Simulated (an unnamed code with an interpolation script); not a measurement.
# What G₀W₀ does to the density of states of NH₄F

NH₄F, hexagonal, space group P6₃mc (No. 186), a = 4.436 Å and c = 7.158 Å. LDA levels and G₀W₀ quasiparticle levels, both computed with an electronic-structure code and interpolated to a dense mesh through Wannier functions; each level is drawn as a Gaussian (σ = 0.21 eV), and only the bands next to the gap are shown, the empty ones as far up as the interpolation can be trusted.

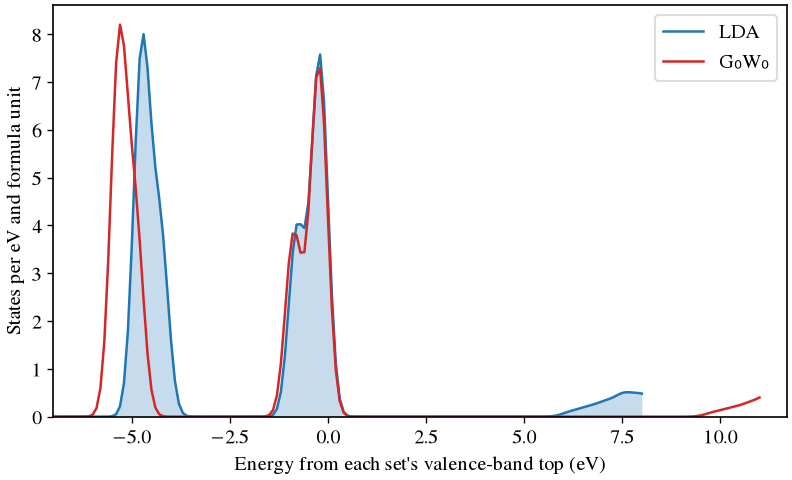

The quasiparticle correction widens the gap from 5.89 to 9.54 eV. With larger bases and denser meshes the G₀W₀ gap would still shift a little. It also depends on the LDA levels that it starts from.

Measured cost of this study's runs, whether or not they are used above (LDA, H4NF, 12 atoms, k-mesh 6×6×2, cutoff 420 eV), all on 1 × NVIDIA H100 80GB HBM3 (shared by up to 6 runs) with 2 threads of AMD EPYC 7R13 (Zen 3), shared host:

| run | empty bands | screening cutoff | frequencies | wall time |
| --- | --- | --- | --- | --- |
| SCF and Wannier overlaps | – | – | – | 24 s |
| G0W0 | 508 | 150 eV | contour deformation | 38 s |
